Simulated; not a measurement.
## Geometry relaxation of Li6F7 (part 1 of 6)

- system: Li6F7 (slab, 26 atoms in the cell)
- method: DFT PBE+D3(BJ), scalar-relativistic, plane waves, PAW, no spin polarisation

The structure derives from an entry of the Crystallography Open Database. The input holds or restrains some coordinates. Forces given for the steps count only the free coordinates. It belongs to a series of runs on one base structure; here: 1 F2 a cell, upright, over a bridge F-F site. Figures and captions count atoms from 1; the log counts them from 0 in places.

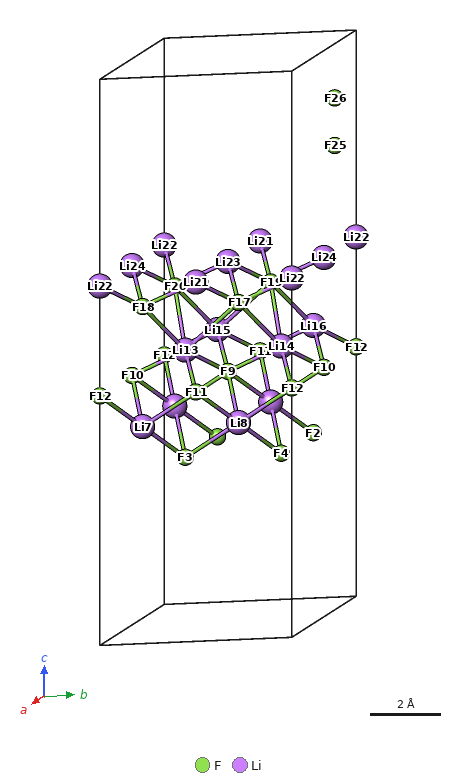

The starting structure (ball-and-stick view of the cell of the calculation, with the vacuum cut short, seen slightly off an axis; atoms are numbered from 1 in the order of the input). An atom can appear more than once, as a periodic image.

Input
```yaml
crystal:
  lattice:
    - [5.6574267962, 0.0, 0.0]
    - [-2.8287133981, 4.8994753256, 0.0]
    - [0.0, 0.0, 25.189187045]
  atoms:
    - { symbol: F, position: [0.1666666667, 0.3333333333, 0.3175965936] }
    - { symbol: F, position: [0.1666666667, 0.8333333333, 0.3175965936] }
    - { symbol: F, position: [0.6666666667, 0.3333333333, 0.3175965936] }
    - { symbol: F, position: [0.6666666667, 0.8333333333, 0.3175965936] }
    - { symbol: Li, position: [0.3333333333, 0.1666666667, 0.363442353] }
    - { symbol: Li, position: [0.3333333333, 0.6666666667, 0.363442353] }
    - { symbol: Li, position: [0.8333333333, 0.1666666667, 0.363442353] }
    - { symbol: Li, position: [0.8333333333, 0.6666666667, 0.363442353] }
    - { symbol: F, position: [0.5, 0.5, 0.4092881124] }
    - { symbol: F, position: [0.5, 0.0, 0.4092881124] }
    - { symbol: F, position: [0.0, 0.5, 0.4092881124] }
    - { symbol: F, position: [0.0, 0.0, 0.4092881124] }
    - { symbol: Li, position: [0.6666666667, 0.3333333333, 0.4440738721] }
    - { symbol: Li, position: [0.6666666667, 0.8333333333, 0.4440738721] }
    - { symbol: Li, position: [0.1666666667, 0.3333333333, 0.4440738721] }
    - { symbol: Li, position: [0.1666666667, 0.8333333333, 0.4440738721] }
    - { symbol: F, position: [0.8333333333, 0.6666666667, 0.5051462387] }
    - { symbol: F, position: [0.8333333333, 0.1666666667, 0.5051462387] }
    - { symbol: F, position: [0.3333333333, 0.6666666667, 0.5051462387] }
    - { symbol: F, position: [0.3333333333, 0.1666666667, 0.5051462387] }
    - { symbol: Li, position: [0.0, 0.5, 0.5389443427] }
    - { symbol: Li, position: [0.0, 0.0, 0.5389443427] }
    - { symbol: Li, position: [0.5, 0.5, 0.5389443427] }
    - { symbol: Li, position: [0.5, 0.0, 0.5389443427] }
    - { symbol: F, position: [0.0833333333, 0.9166666667, 0.6516911334] }
    - { symbol: F, position: [0.0833333333, 0.9166666667, 0.7078700008] }
basis:
  ecutwfc: 420
kpoints:
  mp_grid: { grid: [3, 3, 1] }
hamiltonian:
  xc: pbe
  dispersion: d3bj
scf:
  occupations: { method: gaussian, width: 0.05 }
output:
  forces: true
  eigenvalues: true
  write_density: true
  write_potential: true
  elf: true
  volumetric_format: npy
relax:
  adjacent_minimum: "off"
  f_tol: 0.04
  max_steps: 100
  constraints: [{ sites: [0, 1, 2, 3, 4, 5, 6, 7, 8, 9, 10, 11] }]
efield:
  axis: 3
  dipole_correction: true
  ramp_width: 0.04
```

Launched with:
```bash
dft run input.yaml --threads 2 --pin off --max-ram 5120MiB --backend cpu --events-out ev --progress --plain --runs-dir out
```

Output
```
Engine: dft, aarch64-unknown-linux-gnu
Pseudopotentials: kind: paw
Pseudopotential: F, paw, valence charge 7, recommended cutoff 420 eV (normal), F.paw
Pseudopotential: Li, paw, valence charge 3, recommended cutoff 420 eV (normal), Li.paw
Functional definition: PBE
  parameter kappa = 0.804
  parameter beta = 0.06672455060314922
  exchange = pbe_x(kappa = kappa, mu = beta*pi^2/3)
  correlation = pbe_c(beta = beta)
Crystal: 26 atoms, lattice volume = 698.205 Å³
Basis set: ecut = 420 eV, 13645 PW (Γ), exchange–correlation on 80×80×360 points (8 copies of the dense FFT grid, shifted against one another)
Bands: 93, of which v1, the nominal top of the filled ones, is band 67 counted from 1 (66 counted from 0)
Symmetry: 2 space group operations
Space group: Cm (ITA 8), of the structure as read, at distance tolerance 8.9e-5 Å
k-points: 4 of 9 (time reversal used)
Non-local potential: F, projectors of the file, l = 0: 2, l = 1: 2, l = 2: 1
Non-local potential: Li, projectors of the file, l = 0: 3, l = 1: 2, l = 2: 1
PAW form: soft (Blöchl's): semilocal exchange-correlation on the pseudo side does not see the compensation charge
PAW one-centre angular grid: F, 110 points (default); XC on 64 Gauss nodes
PAW one-centre angular grid: Li, 110 points (default); XC on 64 Gauss nodes
Initial density: superposition of atomic densities (neutral atoms: chi_scale 0, normalization atom), corrected by the library's trained network
Initial wavefunctions: pseudopotential atomic-orbital guess
Functional: x = pbe(κ = 0.804, μ = 0.2195149727645171), c = pbe(β = 0.06672455060314922)
SCF iter   1: F=—  HF=-13797.452710 eV  |F-HF|=—  |Δ(HF+E_count)|=         —  Δρ=6.55e-2  dr2=1.03e2  ethr=1.77e-3  p=1.211 e·Å  D=3.14e-1 V/Å  ΔV_dip=-7.90 eV  dr2_dipole=5.25e1  V_vac-E_F(+/−)=4.29/12.19 eV  ⟨swp⟩=10.2  Hψ=2118  notcnv=0  defer=50
efield: sawtooth ramp at fractional position 0.9927 (placed from the atoms, in the widest stretch of the axis that holds none; the zero of the levels goes with the place), width 0.0400; the density the first Hamiltonian is built on has a dipole p = 1.211 e·Å; the dipole correction subtracts the counter field D = 3.14e-1 V/Å, which shifts the + side's vacuum level by -7.90 eV against the − side's; the planar-averaged density in the ramp window peaks in size at 4.3e-6 e/Å³
preconditioner: auto → LDOS  [insulator: Δε(μ)=0.059 eV  Ē_g=12.501 eV  σ=0.050 eV  W_gap=0.53  n_scr=94 (ndim 8)  ℏωp=13.3 eV  f_vac=0.613  D(μ)=22.26/eV (n_scr^D=162)  ε∞_Penn≈2.1  β→1.0]
SCF iter   2: F=—  HF=-15751.654302 eV  |F-HF|=—  |Δ(HF+E_count)|=    1.95e3  Δρ=5.51e-1  dr2=2.39e4  ethr=1.77e-3  p=-15.147 e·Å  D=-3.93e0 V/Å  ΔV_dip=98.88 eV  dr2_dipole=1.99e4  V_vac-E_F(+/−)=89.63/-9.00 eV  ⟨swp⟩=46.0  Hψ=11647  notcnv=2  defer=87  recentre
SCF iter   3: F=—  HF=-13797.885523 eV  |F-HF|=—  |Δ(HF+E_count)|=    1.95e3  Δρ=3.33e-2  dr2=2.89e1  ethr=1.77e-3  p=1.085 e·Å  D=2.81e-1 V/Å  ΔV_dip=-7.08 eV  dr2_dipole=9.61e0  V_vac-E_F(+/−)=7.93/15.01 eV  ⟨swp⟩=17.5  Hψ=4802  notcnv=0  defer=63
SCF iter   4: F=—  HF=-13796.287032 eV  |F-HF|=—  |Δ(HF+E_count)|=    1.60e0  Δρ=2.52e-2  dr2=1.77e1  ethr=1.77e-3  p=1.003 e·Å  D=2.60e-1 V/Å  ΔV_dip=-6.55 eV  dr2_dipole=6.55e0  V_vac-E_F(+/−)=7.25/13.79 eV  ⟨swp⟩=2.5  Hψ=462  notcnv=0  defer=82
SCF iter   5: F=—  HF=-13795.867760 eV  |F-HF|=—  |Δ(HF+E_count)|=   4.19e-1  Δρ=1.29e-2  dr2=3.47e0  ethr=1.77e-3  p=0.858 e·Å  D=2.22e-1 V/Å  ΔV_dip=-5.60 eV  dr2_dipole=3.85e-1  V_vac-E_F(+/−)=6.09/11.69 eV  ⟨swp⟩=3.0  Hψ=499  notcnv=0  defer=82
SCF iter   6: F=—  HF=-13795.558061 eV  |F-HF|=—  |Δ(HF+E_count)|=   3.10e-1  Δρ=1.06e-2  dr2=1.78e0  ethr=1.77e-3  p=0.933 e·Å  D=2.42e-1 V/Å  ΔV_dip=-6.09 eV  dr2_dipole=4.96e-1  V_vac-E_F(+/−)=6.72/12.81 eV  ⟨swp⟩=2.8  Hψ=459  notcnv=0  defer=78
SCF iter   7: F=—  HF=-13795.655550 eV  |F-HF|=—  |Δ(HF+E_count)|=   9.75e-2  Δρ=2.08e-2  dr2=1.58e1  ethr=1.33e-3  p=0.951 e·Å  D=2.46e-1 V/Å  ΔV_dip=-6.21 eV  dr2_dipole=6.45e0  V_vac-E_F(+/−)=6.61/12.80 eV  ⟨swp⟩=1.2  Hψ=295  notcnv=0  defer=78  recentre
SCF iter   8: F=—  HF=-13795.604186 eV  |F-HF|=—  |Δ(HF+E_count)|=   5.14e-2  Δρ=8.47e-3  dr2=2.27e0  ethr=1.33e-3  p=0.896 e·Å  D=2.32e-1 V/Å  ΔV_dip=-5.85 eV  dr2_dipole=5.51e-1  V_vac-E_F(+/−)=5.98/11.83 eV  ⟨swp⟩=1.8  Hψ=437  notcnv=0  defer=82
SCF iter   9: F=—  HF=-13795.524177 eV  |F-HF|=—  |Δ(HF+E_count)|=   8.00e-2  Δρ=6.61e-3  dr2=1.90e0  ethr=1.33e-3  p=0.910 e·Å  D=2.36e-1 V/Å  ΔV_dip=-5.94 eV  dr2_dipole=6.70e-1  V_vac-E_F(+/−)=5.89/11.82 eV  ⟨swp⟩=1.2  Hψ=291  notcnv=0  defer=82
SCF iter  10: F=—  HF=-13795.508072 eV  |F-HF|=—  |Δ(HF+E_count)|=   1.61e-2  Δρ=8.75e-3  dr2=3.05e0  ethr=1.33e-3  p=0.886 e·Å  D=2.30e-1 V/Å  ΔV_dip=-5.78 eV  dr2_dipole=1.51e0  V_vac-E_F(+/−)=5.68/11.46 eV  ⟨swp⟩=2.8  Hψ=454  notcnv=0  defer=78
SCF iter  11: F=—  HF=-13795.581898 eV  |F-HF|=—  |Δ(HF+E_count)|=   7.38e-2  Δρ=8.27e-3  dr2=3.38e0  ethr=1.33e-3  p=0.831 e·Å  D=2.15e-1 V/Å  ΔV_dip=-5.43 eV  dr2_dipole=1.31e0  V_vac-E_F(+/−)=5.70/11.13 eV  ⟨swp⟩=1.0  Hψ=294  notcnv=0  defer=78
SCF iter  12: F=—  HF=-13795.513355 eV  |F-HF|=—  |Δ(HF+E_count)|=   6.85e-2  Δρ=6.23e-3  dr2=1.89e0  ethr=1.33e-3  p=0.813 e·Å  D=2.11e-1 V/Å  ΔV_dip=-5.31 eV  dr2_dipole=6.66e-1  V_vac-E_F(+/−)=5.78/11.09 eV  ⟨swp⟩=1.0  Hψ=328  notcnv=0  defer=78
SCF iter  13: F=—  HF=-13795.487969 eV  |F-HF|=—  |Δ(HF+E_count)|=   2.54e-2  Δρ=6.01e-3  dr2=1.81e0  ethr=1.33e-3  p=0.807 e·Å  D=2.09e-1 V/Å  ΔV_dip=-5.27 eV  dr2_dipole=7.10e-1  V_vac-E_F(+/−)=5.81/11.08 eV  ⟨swp⟩=1.0  Hψ=394  notcnv=0  defer=78
SCF iter  14: F=—  HF=-13795.450497 eV  |F-HF|=—  |Δ(HF+E_count)|=   3.75e-2  Δρ=6.02e-3  dr2=1.75e0  ethr=1.33e-3  p=0.799 e·Å  D=2.07e-1 V/Å  ΔV_dip=-5.21 eV  dr2_dipole=7.46e-1  V_vac-E_F(+/−)=5.87/11.08 eV  ⟨swp⟩=1.0  Hψ=294  notcnv=0  defer=78
SCF iter  15: F=—  HF=-13795.395583 eV  |F-HF|=—  |Δ(HF+E_count)|=   5.49e-2  Δρ=5.26e-3  dr2=1.48e0  ethr=1.30e-3  p=0.774 e·Å  D=2.00e-1 V/Å  ΔV_dip=-5.05 eV  dr2_dipole=5.94e-1  V_vac-E_F(+/−)=6.08/11.13 eV  ⟨swp⟩=1.0  Hψ=294  notcnv=0  defer=78
SCF iter  16: F=—  HF=-13795.386630 eV  |F-HF|=—  |Δ(HF+E_count)|=   8.95e-3  Δρ=5.26e-3  dr2=4.03e-1  ethr=1.10e-3  p=0.764 e·Å  D=1.98e-1 V/Å  ΔV_dip=-4.99 eV  dr2_dipole=1.70e-1  V_vac-E_F(+/−)=6.05/11.04 eV  ⟨swp⟩=2.0  Hψ=432  notcnv=0  defer=78
SCF iter  17: F=—  HF=-13795.637208 eV  |F-HF|=—  |Δ(HF+E_count)|=   2.51e-1  Δρ=1.88e-2  dr2=1.55e1  ethr=3.01e-4  p=0.708 e·Å  D=1.83e-1 V/Å  ΔV_dip=-4.62 eV  dr2_dipole=7.01e0  V_vac-E_F(+/−)=6.30/10.92 eV  ⟨swp⟩=2.0  Hψ=306  notcnv=0  defer=81  recentre
SCF iter  18: F=—  HF=-13795.396025 eV  |F-HF|=—  |Δ(HF+E_count)|=   2.41e-1  Δρ=6.27e-3  dr2=1.59e0  ethr=3.01e-4  p=0.780 e·Å  D=2.02e-1 V/Å  ΔV_dip=-5.09 eV  dr2_dipole=7.44e-1  V_vac-E_F(+/−)=5.99/11.08 eV  ⟨swp⟩=2.0  Hψ=432  notcnv=0  defer=79
SCF iter  19: F=—  HF=-13795.383590 eV  |F-HF|=—  |Δ(HF+E_count)|=   1.24e-2  Δρ=4.58e-3  dr2=9.02e-1  ethr=3.01e-4  p=0.773 e·Å  D=2.00e-1 V/Å  ΔV_dip=-5.04 eV  dr2_dipole=4.16e-1  V_vac-E_F(+/−)=6.01/11.06 eV  ⟨swp⟩=1.0  Hψ=290  notcnv=0  defer=79
SCF iter  20: F=—  HF=-13795.377863 eV  |F-HF|=—  |Δ(HF+E_count)|=   5.73e-3  Δρ=1.81e-3  dr2=1.28e-1  ethr=3.01e-4  p=0.767 e·Å  D=1.99e-1 V/Å  ΔV_dip=-5.01 eV  dr2_dipole=6.07e-2  V_vac-E_F(+/−)=6.04/11.05 eV  ⟨swp⟩=1.0  Hψ=290  notcnv=0  defer=79
SCF iter  21: F=—  HF=-13795.379016 eV  |F-HF|=—  |Δ(HF+E_count)|=   1.15e-3  Δρ=2.75e-3  dr2=3.20e-1  ethr=9.56e-5  p=0.767 e·Å  D=1.99e-1 V/Å  ΔV_dip=-5.01 eV  dr2_dipole=1.48e-1  V_vac-E_F(+/−)=6.04/11.05 eV  ⟨swp⟩=1.0  Hψ=290  notcnv=0  defer=79  recentre
SCF iter  22: F=—  HF=-13795.378092 eV  |F-HF|=—  |Δ(HF+E_count)|=   9.24e-4  Δρ=2.14e-3  dr2=2.05e-1  ethr=9.56e-5  p=0.761 e·Å  D=1.97e-1 V/Å  ΔV_dip=-4.97 eV  dr2_dipole=9.27e-2  V_vac-E_F(+/−)=6.07/11.03 eV  ⟨swp⟩=1.0  Hψ=290  notcnv=0  defer=79
SCF iter  23: F=—  HF=-13795.377142 eV  |F-HF|=—  |Δ(HF+E_count)|=   9.50e-4  Δρ=7.75e-5  dr2=1.58e-4  ethr=9.56e-5  p=0.764 e·Å  D=1.98e-1 V/Å  ΔV_dip=-4.99 eV  dr2_dipole=7.48e-5  V_vac-E_F(+/−)=6.06/11.04 eV  ⟨swp⟩=1.0  Hψ=290  notcnv=0  defer=79
SCF iter  24: F=—  HF=-13795.377244 eV  |F-HF|=—  |Δ(HF+E_count)|=   1.02e-4  Δρ=3.50e-5  dr2=1.58e-5  ethr=1.18e-7  p=0.764 e·Å  D=1.98e-1 V/Å  ΔV_dip=-4.99 eV  dr2_dipole=6.54e-6  V_vac-E_F(+/−)=6.06/11.04 eV  ⟨swp⟩=1.2  Hψ=297  notcnv=0  defer=79
SCF iter  25: F=—  HF=-13795.377253 eV  |F-HF|=—  |Δ(HF+E_count)|=   9.03e-6  Δρ=5.25e-5  dr2=1.03e-4  ethr=1.18e-8  p=0.764 e·Å  D=1.98e-1 V/Å  ΔV_dip=-4.99 eV  dr2_dipole=4.77e-5  V_vac-E_F(+/−)=6.06/11.04 eV  ⟨swp⟩=41.8  Hψ=5648  notcnv=0
SCF iter  26: F=—  HF=-13795.377259 eV  |F-HF|=—  |Δ(HF+E_count)|=   6.44e-6  Δρ=1.15e-4  dr2=5.62e-4  ethr=1.18e-8  p=0.764 e·Å  D=1.98e-1 V/Å  ΔV_dip=-4.99 eV  dr2_dipole=2.58e-4  V_vac-E_F(+/−)=6.06/11.04 eV  ⟨swp⟩=1.0  Hψ=290  notcnv=0  recentre
SCF iter  27: F=-13795.377258 eV  HF=-13795.377260 eV  |F-HF|=1.43e-6  |Δ(HF+E_count)|=   3.45e-7  Δρ=1.11e-5  dr2=3.16e-6  ethr=1.18e-8  p=0.764 e·Å  D=1.98e-1 V/Å  ΔV_dip=-4.99 eV  dr2_dipole=1.12e-6  V_vac-E_F(+/−)=6.06/11.04 eV  ⟨swp⟩=15.5  Hψ=3004  notcnv=0
SCF 1 converged in 27 iterations: F = -13795.377258 eV  dr2 = 3.16e-6
  greatest PAW one-centre occupation: 1.000 electrons in one spin orbital (limit 2), on the Li atom at site 22 (counted from 0), in its partial waves of l = 0
relax step   1: F+E_penalty+E_count = -13795.37725826 eV  Δ(F+E_penalty+E_count) = +0.000e0 eV  max|allowed force component| = 5.243e0 eV/Å  Δτ_max = 0.0000 Å  (27 SCF iters, dr2 threshold 4.00e-5 eV, accepted)
Initial density: handed on by an earlier stage of this run
Initial wavefunctions: those handed on with the density
```

Run time: the PBE+D3(BJ) relaxation behind this (26 atoms in its input) took 15 min (wall time) on 2 threads of Arm Neoverse V2, with a peak memory of 1.4 GiB. The host was shared, and the program was a development build.
